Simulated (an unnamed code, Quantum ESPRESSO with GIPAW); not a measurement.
# Solid-state NMR of NaMgF3 by GIPAW

Aim: the magnetic shielding tensor of every site in NaMgF3 and the field gradients at its nuclei.

Main program and level: Quantum ESPRESSO with GIPAW 8.0dev (patched build); DFT, PBE, plane-wave PAW (pslibrary 1.0.0 recipes), scalar-relativistic, GIPAW; a patched development version of the program.

## 1. Set-up

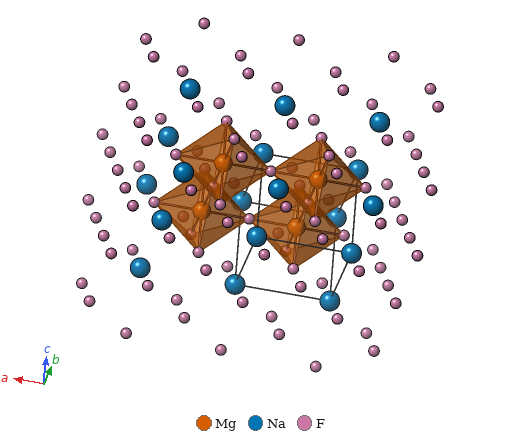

Start, viewed from a free direction; magnesium orange, sodium blue, fluorine pink. 2×2×1 cells are drawn. Some periodic images of atoms are drawn too.

The cell is a computed entry of the Materials Project; it need not be the form that is stable at ambient conditions.

This structure had its atoms and cell relaxed beforehand (DFT, PBE, plane-wave PAW, default files (PAW set soft_2), scalar-relativistic, the unnamed code), starting from the database entry, since shieldings follow bond lengths closely.

## 2. Self-consistent run

The shielding is a linear response of the occupied states, which this run provides. It is converged far beyond what an energy needs, since the response uses the wavefunctions themselves. No empty states are asked for: the response is solved without them. The mesh has a spacing of 0.40 Å⁻¹ at most. The PAW files were made with ld1.x from the pslibrary 1.0.0 recipes, with GIPAW reconstruction switched on.

File scf.in:

```
&control
  calculation = 'scf'
  prefix = 'x'
  outdir = './tmp/'
  pseudo_dir = './'
/
&system
  ibrav = 0
  nat = 5
  ntyp = 3
  ecutwfc = 75
  ecutrho = 450
  nbnd = 20
/
&electrons
  conv_thr = 1.0d-10
  mixing_beta = 0.7
  electron_maxstep = 100
/
ATOMIC_SPECIES
  Mg 24.305 Mg.pbe-spnl-kjpaw_psl.1.0.0-gipaw.UPF
  Na 22.990 Na.pbe-spn-kjpaw_psl.1.0.0-gipaw.UPF
  F 18.998 F.pbe-n-kjpaw_psl.1.0.0-gipaw.UPF
CELL_PARAMETERS angstrom
  3.95461982 0.00000000 0.00000000
  0.00000000 3.95461982 0.00000000
  -0.00000000 0.00000000 3.95461982
ATOMIC_POSITIONS crystal
  Mg 0.50000000 0.50000000 0.50000000
  Na 0.00000000 -0.00000000 -0.00000000
  F -0.00000000 0.50000000 0.50000000
  F 0.50000000 0.00000000 0.50000000
  F 0.50000000 0.50000000 -0.00000000
K_POINTS automatic
  4 4 4 1 1 1
```

On the command line:

```sh
$ mpirun -np 2 pw.x -nk 2 -in scf.in > scf.out
```

Log:

```text
using ibrav=0 with symmetry is DISCOURAGED, use correct ibrav instead

     bravais-lattice index     =            0
     lattice parameter (alat)  =       7.4731  a.u.
     unit-cell volume          =     417.3600 (a.u.)^3
     number of atoms/cell      =            5
     number of atomic types    =            3
     number of electrons       =        40.00
     number of Kohn-Sham states=           20
     kinetic-energy cutoff     =      75.0000  Ry
     charge density cutoff     =     450.0000  Ry
     scf convergence threshold =      1.0E-10
     mixing beta               =       0.7000
     number of iterations used =            8  plain     mixing
     Exchange-correlation= SLA-PW-PBX-PBC
                           (   1   4   3   4   0   0   0)
[...]
Mg               10.00    24.30500     Mg( 1.00)
     Na                9.00    22.99000     Na( 1.00)
     F                 7.00    18.99800     F ( 1.00)

     48 Sym. Ops., with inversion, found
[...]
number of k points=     4
[...]
Dense  grid:    67283 G-vectors     FFT dimensions: (  54,  54,  54)

     Smooth grid:    36449 G-vectors     FFT dimensions: (  45,  45,  45)

     Check: negative core charge=   -0.000009

     Initial potential from superposition of free atoms

     starting charge      39.9928, renormalised to      40.0000
     Starting wfcs are   22 randomized atomic wfcs

     Self-consistent Calculation

     iteration #  1     ecut=    75.00 Ry     beta= 0.70
     Davidson diagonalization with overlap
     ethr =  1.00E-02,  avg # of iterations =  2.0

     total energy              =    -429.14698769 Ry
     estimated scf accuracy    <       0.60076162 Ry

     iteration #  2     ecut=    75.00 Ry     beta= 0.70
     Davidson diagonalization with overlap
     ethr =  1.50E-03,  avg # of iterations =  4.0

     total energy              =    -429.34825300 Ry
     estimated scf accuracy    <       0.53273674 Ry

     iteration #  3     ecut=    75.00 Ry     beta= 0.70
     Davidson diagonalization with overlap
     ethr =  1.33E-03,  avg # of iterations =  2.0

     total energy              =    -429.44262894 Ry
     estimated scf accuracy    <       0.00343815 Ry

[...]
total energy              =    -429.44645651 Ry
[...]
iteration # 10     ecut=    75.00 Ry     beta= 0.70
     Davidson diagonalization with overlap
     ethr =  1.28E-11,  avg # of iterations =  4.0

     total energy              =    -429.44645651 Ry
     estimated scf accuracy    <          4.4E-09 Ry

     iteration # 11     ecut=    75.00 Ry     beta= 0.70
     Davidson diagonalization with overlap
     ethr =  1.10E-11,  avg # of iterations =  2.0

     End of self-consistent calculation
     [one-electron energies left out]

!    total energy              =    -429.44645651 Ry
     total all-electron energy =     -1325.573320 Ry
     estimated scf accuracy    <          9.9E-11 Ry

     The total energy is the sum of the following terms:
     one-electron contribution =    -239.04932989 Ry
     hartree contribution      =     136.34693583 Ry
     xc contribution           =     -61.49301975 Ry
     ewald contribution        =    -201.61891711 Ry
     one-center paw contrib.   =     -63.63212558 Ry

     convergence has been achieved in  11 iterations
[...]
JOB DONE.
```

Elapsed: 34 s, on 2 MPI ranks of Arm Neoverse N1, shared host; peak memory 0.21 GiB.

It converged in 11 cycles to an estimated accuracy of 1e-10 Ry, on 4 irreducible k-points.

## 3. Shieldings

The job finds the current that a weak uniform field induces (applied as a long wave, q_gipaw) and the field that this current makes at each nucleus. On atoms with p or d valence electrons much of the paramagnetic part arises close to the nucleus, where the PAW partial waves rebuild the true states. pawproj makes the reconstruction use the PAW data sets' own projectors.

File nmr.in:

```
&inputgipaw
  job = 'nmr'
  prefix = 'x'
  tmp_dir = './tmp/'
  restart_mode = 'from_scratch'
  verbosity = 'low'
  q_gipaw = 0.01
  spline_ps = .true.
  conv_threshold = 1.0d-14
  use_nmr_macroscopic_shape = .false.
  pawproj(1) = .true.
  pawproj(2) = .true.
  pawproj(3) = .true.
/
```

On the command line:

```sh
$ mpirun -np 2 gipaw.x -in nmr.in > nmr.out
```

Log:

```text
[banner, memory and clock lines left out]
[a note of our patched build left out]

     Parallelizing q-star over 1 images

     IMPORTANT: XC functional enforced from input :
     Exchange-correlation= PBE
                           (   1   4   3   4   0   0   0)
     Any further DFT definition will be discarded
     Please, verify this is what you really want

     Check: negative core charge=   -0.000009
[...]
alpha_pv=    141.0577 eV

     spline_ps is .false., expect some extrapolation errors

     q-space interpolation up to    90.00 Rydberg

     GIPAW job: nmr
     NMR macroscopic correction: no
[...]
Computing the magnetic susceptibility     isolve=0    ethr=  0.1000E-13
     Starting from scratch
     k-point #    1 of     4      pool #  1    cpu time:       8.1
[...]
cdiaghg: 8 of 70 basis vectors are nearly dependent and left out; further cases are not reported
     cdiaghg: 8 of 70 basis vectors are nearly dependent and left out; further cases are not reported
[...]
End of magnetic susceptibility calculation

     f-sum rule (1st term):
           -29.5689          0.0000          0.0000
             0.0000        -29.5689          0.0000
             0.0000          0.0000        -29.5689

     f-sum rule (2nd term):
            -1.6381          0.0000          0.0000
             0.0000         -1.6381          0.0000
             0.0000          0.0000         -1.6381

     f-sum rule (should be   -31.2085):
           -31.2070          0.0000          0.0000
             0.0000        -31.2070          0.0000
             0.0000          0.0000        -31.2070

[... susceptibilities left out ...]
     Contributions to the NMR chemical shifts: -------------------------------

     Macroscopic shape contribution in ppm:                    0.00
             0.0000          0.0000          0.0000
             0.0000          0.0000          0.0000
             0.0000          0.0000          0.0000

     Core contribution in ppm:

     Atom  1  Mg  pos: (  0.500000  0.500000  0.500000)  core sigma:         412.82
     Atom  2  Na  pos: (  0.000000  0.000000  0.000000)  core sigma:         377.27
     Atom  3  F   pos: (  0.000000  0.500000  0.500000)  core sigma:         306.42
     Atom  4  F   pos: (  0.500000  0.000000  0.500000)  core sigma:         306.42
     Atom  5  F   pos: (  0.500000  0.500000  0.000000)  core sigma:         306.42

     Bare contribution in ppm:

     Atom  1  Mg  pos: (  0.500000  0.500000  0.500000)  bare sigma:          94.89
[...]
Atom  2  Na  pos: (  0.000000  0.000000  0.000000)  bare sigma:         127.82
[...]
Atom  3  F   pos: (  0.000000  0.500000  0.500000)  bare sigma:         103.17
[...]
Atom  4  F   pos: (  0.500000  0.000000  0.500000)  bare sigma:         103.17
[...]
Atom  5  F   pos: (  0.500000  0.500000  0.000000)  bare sigma:         103.17
[...]
Diamagnetic contribution in ppm:

     Atom  1  Mg  pos: (  0.500000  0.500000  0.500000)  dia sigma:         169.84
[...]
Atom  2  Na  pos: (  0.000000  0.000000  0.000000)  dia sigma:         108.51
[...]
Atom  3  F   pos: (  0.000000  0.500000  0.500000)  dia sigma:          43.24
[...]
Atom  4  F   pos: (  0.500000  0.000000  0.500000)  dia sigma:          43.24
[...]
Atom  5  F   pos: (  0.500000  0.500000  0.000000)  dia sigma:          43.24
[...]
Paramagnetic contribution in ppm:

     Atom  1  Mg  pos: (  0.500000  0.500000  0.500000)  para sigma:         244.97
[...]
Atom  2  Na  pos: (  0.000000  0.000000  0.000000)  para sigma:         635.12
[...]
Atom  3  F   pos: (  0.000000  0.500000  0.500000)  para sigma:         215.07
[...]
Atom  4  F   pos: (  0.500000  0.000000  0.500000)  para sigma:         215.07
[...]
Atom  5  F   pos: (  0.500000  0.500000  0.000000)  para sigma:         215.07
[...]
Paramagnetic US occ-occ contribution in ppm:

     Atom  1  Mg  pos: (  0.500000  0.500000  0.500000)  para_oo sigma:          -2.51
[...]
Atom  2  Na  pos: (  0.000000  0.000000  0.000000)  para_oo sigma:          -2.14
[...]
Atom  3  F   pos: (  0.000000  0.500000  0.500000)  para_oo sigma:          -2.24
[...]
Atom  4  F   pos: (  0.500000  0.000000  0.500000)  para_oo sigma:          -2.24
[...]
Atom  5  F   pos: (  0.500000  0.500000  0.000000)  para_oo sigma:          -2.24
[...]
Paramagnetic US L_R Q_R contribution in ppm:

     Atom  1  Mg  pos: (  0.500000  0.500000  0.500000)  para_lq sigma:        -361.71
[...]
Atom  2  Na  pos: (  0.000000  0.000000  0.000000)  para_lq sigma:        -667.15
[...]
Atom  3  F   pos: (  0.000000  0.500000  0.500000)  para_lq sigma:        -304.59
[...]
Atom  4  F   pos: (  0.500000  0.000000  0.500000)  para_lq sigma:        -304.59
[...]
Atom  5  F   pos: (  0.500000  0.500000  0.000000)  para_lq sigma:        -304.59
[...]
Total NMR chemical shifts in ppm: ---------------------------------------
     (adopting the Simpson convention for anisotropy and asymmetry)-----------

     Atom  1  Mg  pos: (  0.500000  0.500000  0.500000)  Total sigma:         558.29
           558.2853          0.0000          0.0000
            -0.0000        558.2853          0.0000
             0.0000         -0.0000        558.2853

     Mg      1    anisotropy:      0.00    eta:    0.0000
[...]
Atom  2  Na  pos: (  0.000000  0.000000  0.000000)  Total sigma:         579.44
           579.4362          0.0000         -0.0000
             0.0000        579.4362         -0.0000
            -0.0000          0.0000        579.4362

     Na      2    anisotropy:      0.00    eta:    0.0000
[...]
Atom  3  F   pos: (  0.000000  0.500000  0.500000)  Total sigma:         361.06
           388.1800         -0.0000         -0.0000
            -0.0000        347.4991         -0.0000
            -0.0000         -0.0000        347.4991

     F       3    anisotropy:     40.68    eta:    0.0000
[...]
Atom  4  F   pos: (  0.500000  0.000000  0.500000)  Total sigma:         361.06
[... its tensor is left out ...]
     Atom  5  F   pos: (  0.500000  0.500000  0.000000)  Total sigma:         361.06
[... its tensor is left out ...]
```

Elapsed: 5.7 min, on 2 MPI ranks; peak memory 0.18 GiB; 9.2 min of CPU time.

The f-sum rule is met to 0.0015 of 31.2 (0.005 %). Converged shieldings require that this miss be small, but a small miss does not prove them.

From the symmetric part of each tensor, with principal values σ11 ≤ σ22 ≤ σ33: σ_iso is their mean, the span is σ33 − σ11 and the skew 3(σ_iso − σ22)/span. (gipaw.x prints an anisotropy in another convention.)

```csv
site,atom no.,atoms in cell,σ_iso (ppm),span (ppm),skew
Mg,1,1,558.3,0.0,-
Na,2,1,579.4,0.0,-
F,3,3,361.1,40.7,1.00
```

The macroscopic shape term is switched off. For a spherical sample the valence susceptibility of this run would add about 7 ppm to every site, a rough estimate, since the susceptibility converges slowly and lacks part of the PAW terms. Differences within the crystal don't depend on it, but shieldings of different compounds can't be compared to better than a few ppm without it.

Mg and Na sit on cubic site symmetry, where the tensor must be isotropic. An axis of order three or more runs through F, so two principal values coincide and the skew is ±1. In this run the largest span is that of F (site symmetry 4/mmm), with principal values 347.5, 347.5 and 388.2 ppm.

How the isotropic values are made up (ppm). The core part is that of the free atom's core; bare is the current of the smooth valence states; the last two are what the PAW spheres add to the diamagnetic and the paramagnetic current:

```csv
site,core,bare,"reconstruction, dia","reconstruction, para"
Mg,412.8,94.9,169.8,-119.3
Na,377.3,127.8,108.5,-34.2
F,306.4,103.2,43.2,-91.8
```

The quadrupolar nuclei (23Na and 25Mg) sit on sites where the field gradient vanishes by symmetry, so they have no quadrupolar coupling.

## 4. From shieldings to shifts

Spectra are read against a reference compound, and shifts rise as shieldings fall. A slope other than one corrects for the functional's tendency to overstate or understate differences of shielding.

Shifts follow from reference lines fitted to measured solids with this functional and these files. 19F: δ = (115.5 − σ) / 1.179, zero at CFCl3, fitted to 7 measured values, from BaF2, CdF2, KF, LiF, MgF2, NaF and ZnF2, with a scatter of 6.5 ppm r.m.s. (CaF2 fall off this line, as semilocal functionals put their cations' empty d or f shells too low, and are left out), on σ without the shape term. Kinds of site that fitted badly were split off after the misses were seen, so the scatter is that of the points kept.

Covalently bonded atoms count as neighbours within 1.18 times the sum of their radii. Otherwise a cation's neighbours lie within 1.2 times its shortest bond (1.3 for large cations, each anion's radius taken off where they differ), and an anion's are the cations that count it.

```csv
site,atom no.,atoms in cell,surroundings,bonds (Å),δ_iso (ppm)
Mg,1,1,MgF6,1.977,-
Na,2,1,NaF12,2.796,-
F,3,3,bound to Mg2Na4,1.98 to 2.80,-208.2
```

Simulated spectrum, 19F MAS at 100 kHz, 9.4 T (376.7 MHz), lines broadened by 2 ppm; rigid lattice, with dipolar and J couplings left out: a single narrow line at -208.2 ppm.

## 5. Cost against result

Each row names what was changed: the structure as given shows what the relaxation did.

Changes of σ_iso (ppm) against the run above (PBE, cutoffs 75 and 450 Ry, mesh 4×4×4, 9.9 min). Times are CPU times of pw.x and gipaw.x together, on 2 MPI ranks of Arm Neoverse N1, shared host; on a shared host they are rough.

```csv
run,CPU time,f-sum miss,Mg,Na,F
structure as given,9.6 min,0.0015,-0.4,-0.2,-0.2
```

## 6. Outcome

```
19F shift                         : -208.2 ppm
23Na shielding without shape term : 579.4 ppm
25Mg shielding without shape term : 558.3 ppm
```

19F has one site (bound to Mg2Na4), with isotropic shift -208.2 ppm. A finer mesh and a higher cutoff were not carried through on these files. This build of gipaw.x prints that it is not audited and that its numbers are no references by themselves. It also reports spline_ps as false although the input sets it; why was not traced.

[Banner, clock, file and message-heading lines were taken out of the pw.x and gipaw.x logs.]

[Logs are printed without paths, hosts, clocks, repeated set-up lines and the standing remarks that a program may print on its own settings, such as how far it seeks lower states.]

[Hosts, paths, dates, database ids (printed as entryN), source tags and the programs' standing remarks are cut or masked in the printed files.]

[Where no reference line passes its bar on scatter, no shift is given, so a measured shift of this compound may stand uncompared.]
